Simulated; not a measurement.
## Single-point calculation of HfN

The run: single-point calculation of HfN (Cmcm, 4 atoms in the cell). Method and program: DFT, PBEsol, plane waves, PAW, PAW set soft_1, no spin polarisation.

The structure derives from an entry of the Crystallography Open Database. Figures and captions count atoms from 1; the log counts them from 0 in places.

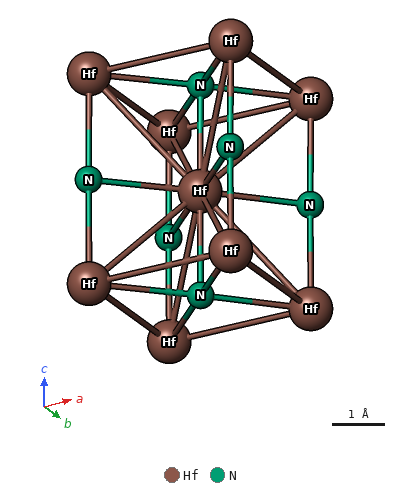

*The structure (ball-and-stick view of the cell of the calculation, seen at an oblique angle). An atom can appear more than once, as a periodic image.*

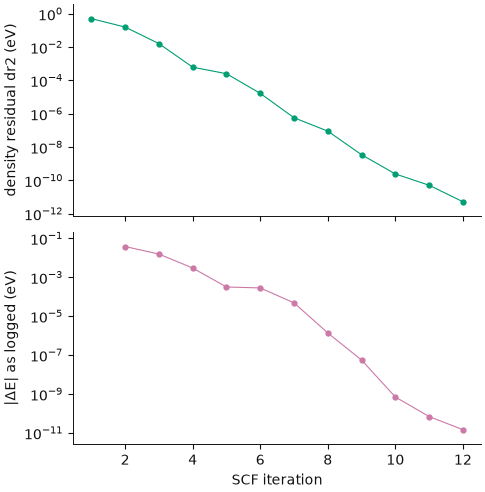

*Convergence of the self-consistent field: density residual dr2 and size of the energy change against the SCF iteration.*

The residual falls at every step.

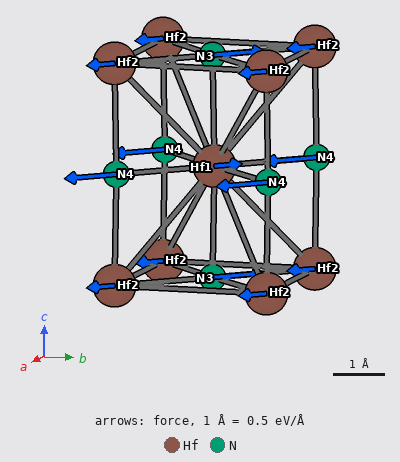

*Forces on the atoms as blue arrows (ball-and-stick view of the cell of the calculation, seen slightly off an axis; atoms are numbered from 1 in the order of the input).*

The largest act on N3, N4 (0.60 eV/Å); Hf1, Hf2 (0.33 eV/Å). The geometry is not a stationary point of this energy.

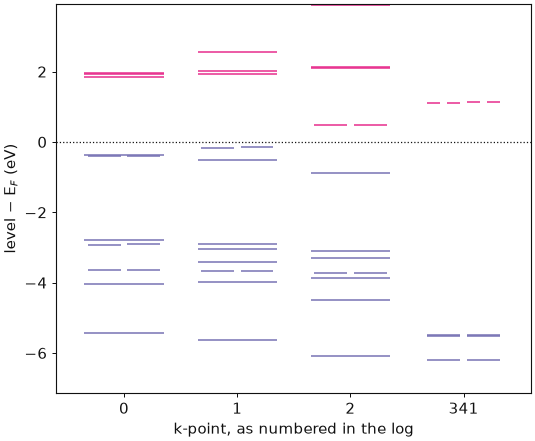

*Kohn–Sham levels near the Fermi level (dotted) at the few k-points that the log prints; levels within 0.02 eV of each other stand side by side.*

The system is metallic on the full mesh.

These pictures come from the run below.

**Input**
```yaml
crystal:
  lattice:
    - [0.0, -2.2508000098, -2.2508000098]
    - [0.0, 2.2508000098, -2.2508000098]
    - [4.5016000196, 0.0, 0.0]
  atoms:
    - { symbol: Hf, position: [0.5004252991, 0.4995747009, 0.5] }
    - { symbol: Hf, position: [-0.0004252991, 0.0004252991, 0.0] }
    - { symbol: "N", position: [0.5099298027, 0.4900701973, 0.0] }
    - { symbol: "N", position: [-0.0099298027, 0.0099298027, 0.5] }
kpoints:
  mp_grid: { grid: [14, 14, 10] }
hamiltonian:
  xc: pbesol
  pseudopotentials: { kind: paw, paw: { folder: soft_1 } }
scf:
  occupations: { method: gaussian, width: 0.15 }
  convergence: { dr2_threshold: 1.0e-11 }
output:
  forces: true
  eigenvalues: true
  stress: true
```

Run as:
```bash
dft run input.yaml --threads 2 --pin off --max-ram 4096MiB --backend cpu --events-out ev --progress --plain --runs-dir out
```

**What the program printed**
```
Warning: [file] the record states the generating functional pbe (its physics header spells it `PBE`), which answers neither for hamiltonian.xc's functional nor for the pbesol family's — results may be inconsistent (PPs are generated against a specific XC)
Warning: [file] the record states the generating functional pbe (its physics header spells it `PBE`), which answers neither for hamiltonian.xc's functional nor for the pbesol family's — results may be inconsistent (PPs are generated against a specific XC)
Engine: dft, aarch64-unknown-linux-gnu
Pseudopotentials: kind: paw
Pseudopotential: Hf, paw, valence charge 26, recommended cutoff 420 eV (normal), [file]
Pseudopotential: N, paw, valence charge 5, recommended cutoff 420 eV (normal), [file]
Functional definition: PBEsol
  exchange = pbesol_x
  correlation = pbesol_c
Crystal: 4 atoms, lattice volume = 45.611 Å³
Basis set: ecut = 420 eV, 903 PW (Γ), exchange–correlation on 48×48×64 points (8 copies of the dense FFT grid, shifted against one another)
Bands: 38, of which v1, the nominal top of the filled ones, is band 31 counted from 1 (30 counted from 0)
Symmetry: 8 space group operations
Space group: Cmcm (ITA 63), of the structure as read, at distance tolerance 3.6e-5 Å
k-points: 342 of 1960
Non-local potential: Hf, projectors of the file, l = 0: 3, l = 1: 2, l = 2: 2, l = 3: 3
Non-local potential: N, projectors of the file, l = 0: 2, l = 1: 2, l = 2: 1
PAW form: soft (Blöchl's): semilocal exchange-correlation on the pseudo side does not see the compensation charge
PAW frozen core: Hf, regenerated for the run's functional, and the local potential with it (the file was generated under x = pbe(κ = 0.804, μ = 0.2195149727645171), c = pbe(β = 0.06672455060314922))
PAW frozen core: N, regenerated for the run's functional, and the local potential with it (the file was generated under x = pbe(κ = 0.804, μ = 0.2195149727645171), c = pbe(β = 0.06672455060314922))
PAW one-centre angular grid: Hf, 590 points (default); XC on 64 Gauss nodes
PAW one-centre angular grid: N, 110 points (default); XC on 64 Gauss nodes
Initial density: superposition of atomic densities (chi_scale 0.1, normalization cell, long waves kept (reshape's long-wave potential 0.00 eV rms))
Initial wavefunctions: pseudopotential atomic-orbital guess
Functional: x = pbesol(κ = 0.804, μ = 0.12345679012345678), c = pbesol(β = 0.046)
SCF iter   1: F=—  HF=-31962.077274 eV  |F-HF|=—  |Δ(HF+E_count)|=         —  Δρ=4.67e-2  dr2=5.13e-1  ethr=3.10e-3  ⟨swp⟩=5.0  Hψ=41712  notcnv=0  defer=9
preconditioner: auto → Kerker (q_TF=auto, 2.872 Å⁻¹)  [metal: Δε(μ)=0.006 eV  Ē_g=18.361 eV  σ=0.150 eV  W_gap=0.02  n_scr=20 (ndim 8)  ℏωp=41.9 eV  f_vac=0.000  D(μ)=1.32/eV (n_scr^D=6)]
SCF iter   2: F=—  HF=-31962.039411 eV  |F-HF|=—  |Δ(HF+E_count)|=   3.79e-2  Δρ=2.86e-2  dr2=1.59e-1  ethr=8.27e-4  ⟨swp⟩=1.2  Hψ=15854  notcnv=0  defer=34
SCF iter   3: F=—  HF=-31962.023827 eV  |F-HF|=—  |Δ(HF+E_count)|=   1.56e-2  Δρ=5.89e-3  dr2=1.62e-2  ethr=2.56e-4  ⟨swp⟩=1.0  Hψ=12456  notcnv=0  defer=34
SCF iter   4: F=—  HF=-31962.020846 eV  |F-HF|=—  |Δ(HF+E_count)|=   2.98e-3  Δρ=1.53e-3  dr2=6.22e-4  ethr=2.62e-5  ⟨swp⟩=2.0  Hψ=20022  notcnv=0  defer=34
SCF iter   5: F=—  HF=-31962.021161 eV  |F-HF|=—  |Δ(HF+E_count)|=   3.16e-4  Δρ=9.56e-4  dr2=2.53e-4  ethr=1.00e-6  ⟨swp⟩=2.5  Hψ=24024  notcnv=0  defer=34
SCF iter   6: F=—  HF=-31962.020878 eV  |F-HF|=—  |Δ(HF+E_count)|=   2.83e-4  Δρ=2.57e-4  dr2=1.67e-5  ethr=4.08e-7  ⟨swp⟩=2.6  Hψ=23798  notcnv=0  defer=34
SCF iter   7: F=—  HF=-31962.020830 eV  |F-HF|=—  |Δ(HF+E_count)|=   4.83e-5  Δρ=4.10e-5  dr2=5.76e-7  ethr=2.69e-8  ⟨swp⟩=2.4  Hψ=19562  notcnv=0  defer=66
SCF iter   8: F=—  HF=-31962.020831 eV  |F-HF|=—  |Δ(HF+E_count)|=   1.37e-6  Δρ=1.42e-5  dr2=9.02e-8  ethr=9.29e-10  ⟨swp⟩=3.1  Hψ=23708  notcnv=0  defer=90
SCF iter   9: F=—  HF=-31962.020831 eV  |F-HF|=—  |Δ(HF+E_count)|=   5.53e-8  Δρ=3.42e-6  dr2=3.47e-9  ethr=1.46e-10  ⟨swp⟩=2.5  Hψ=22867  notcnv=0  defer=90
SCF iter  10: F=—  HF=-31962.020831 eV  |F-HF|=—  |Δ(HF+E_count)|=  6.98e-10  Δρ=8.44e-7  dr2=2.43e-10  ethr=5.59e-12  ⟨swp⟩=2.6  Hψ=23965  notcnv=0  defer=90
SCF iter  11: F=—  HF=-31962.020831 eV  |F-HF|=—  |Δ(HF+E_count)|=  6.91e-11  Δρ=3.07e-7  dr2=5.10e-11  ethr=1.00e-12  ⟨swp⟩=2.3  Hψ=22580  notcnv=0  defer=90
SCF iter  12: F=-31962.020831 eV  HF=-31962.020831 eV  |F-HF|=0.00e0  |Δ(HF+E_count)|=  1.46e-11  Δρ=1.07e-7  dr2=5.23e-12  ethr=1.00e-12  ⟨swp⟩=12.2  Hψ=89522  notcnv=0
SCF 1 converged in 12 iterations: F = -31962.020831 eV  dr2 = 5.23e-12
  greatest PAW one-centre occupation: 0.998 electrons in one spin orbital (limit 2), on the Hf atom at site 1 (counted from 0), in its partial waves of l = 0
SCF converged after 12 iterations
Free energy (F): -31962.020831 eV
Harris-Foulkes:  -31962.020831 eV  (|F-HF|=0.00e0)
Internal energy: -31962.006258 eV  (E = F + TS)
E sigma→0 (E₀):  -31962.013545 eV
Entropy (-TS):   -0.014574 eV (-3.643 meV/atom)
Fermi energy:    22.257271 eV
--- Per-component energies (eV) ---
  E_band       = 267.069304
  E_kinetic    = 1079.382402
  E_local      = -11838.196374  (includes V_loc(G=0)·N_el)
  E_nonlocal   = 205.896586
  E_hartree    = 5826.715186
  E_xc         = -650.126769
  E_vxc        = -663.705861  (∫ρ·V_xc dr)
  E_paw        = -15401.932467  (= ΣΔE_a)
  E_vpaw       = -169.739978  (= ΣTr[D̂ρ^β])
  E_aug_tail   = 0.002189  (compensation charges beyond the density's cutoff)
  E_ewald      = -11186.305320
  E_core_change = 2.558310  (= ΣΔE_core)
  E_smearing   = -0.014574  (= −TS)
  E_closure    = 0.000000  (closes the sum)
  Σ components = -31962.020831   (vs F -31962.020831, Δ=0.00e0)
--- Forces (eV/Å), atoms counted from 1 ---
  atom   1  Hf     0.00000000     0.32735233     0.00000000
  atom   2  Hf     0.00000000    -0.32735233     0.00000000
  atom   3  N      0.00000000     0.59831593     0.00000000
  atom   4  N      0.00000000    -0.59831593     0.00000000
  max |Σ_I F_I| component: 1.11e-16 eV/Å
--- Stress (GPa, compression-positive) ---
       -0.373753       0.000000       0.000000
        0.000000       1.114207       0.000000
        0.000000       0.000000       0.259564
  P = ⅓ Tr σ = 0.3333 GPa (3.333 kbar)
--- Band table (eV; the first three rows and the last of 342) ---
  k-point 0: bands = ["-40.4065", "-40.3201", "-9.6162", "-9.1089", "-9.1048", "-8.7832", "-8.7808", "-8.7801", "4.7278", "5.8306", "9.6701", "9.6704", "9.6711", "9.7057", "9.7211", "9.7214", "9.7362", "9.7615", "9.7673", "9.7676", "9.7875", "9.8098", "9.8099", "9.8100", "16.8223", "18.2198", "18.6130", "18.6162", "19.3316", "19.3470", "19.4719", "21.8520", "21.8545", "21.8798", "24.1166", "24.1996", "24.2289", "26.3991"]
  k-point 1: bands = ["-40.4044", "-40.3222", "-9.6006", "-9.1010", "-9.0970", "-8.8071", "-8.7913", "-8.7882", "4.8058", "5.8611", "9.6724", "9.6726", "9.6731", "9.7074", "9.7216", "9.7219", "9.7379", "9.7653", "9.7669", "9.7671", "9.7852", "9.8080", "9.8083", "9.8084", "16.6375", "18.2651", "18.5889", "18.5893", "18.8360", "19.2115", "19.3608", "21.7427", "22.1024", "22.1080", "24.1954", "24.2655", "24.8269", "26.3330"]
  k-point 2: bands = ["-40.3982", "-40.3283", "-9.5541", "-9.0784", "-9.0742", "-8.8814", "-8.8147", "-8.8115", "5.0228", "5.9365", "9.6783", "9.6787", "9.6809", "9.7126", "9.7223", "9.7226", "9.7429", "9.7662", "9.7665", "9.7745", "9.7787", "9.8025", "9.8038", "9.8039", "16.1864", "17.7753", "18.3786", "18.5284", "18.5438", "18.9575", "19.1649", "21.3751", "22.7295", "22.7494", "24.3646", "24.3900", "26.1471", "26.2449"]
  k-point 341: bands = ["-40.3199", "-40.3199", "-9.3698", "-9.3698", "-9.3651", "-9.3651", "-9.1450", "-9.1450", "6.4352", "6.4352", "9.7229", "9.7229", "9.7367", "9.7367", "9.7368", "9.7368", "9.7613", "9.7613", "9.7618", "9.7618", "9.7874", "9.7874", "9.8292", "9.8292", "16.0648", "16.0648", "16.7543", "16.7543", "16.7771", "16.7771", "23.3769", "23.3769", "23.3949", "23.3949", "27.8750", "27.8750", "27.8881", "27.8881"]
```

**Key numbers**

- outcome: converged
- space group (tolerance 0.01 Å): Cmcm (63)
- electrons treated: 62
- free energy: −31962.0208 eV
- Fermi energy: 22.257 eV
- gap on the k-point mesh: none (metallic)
- pressure: 0.33 GPa
- largest force (length of the vector): 0.598 eV/Å
- hardware: 2 threads of Arm Neoverse N1, 98 GiB of memory available, shared host
- wall time: 41 s (CPU time 82 s)
- peak memory: 0.65 GiB

**Notes**

Settings chosen away from the usual ones: scf.convergence.dr2_threshold set to 1e-11; basis.ecutwfc removed. The program warns: the PAW datasets were made with another functional. Spin–orbit coupling is left out, which matters for Hf.
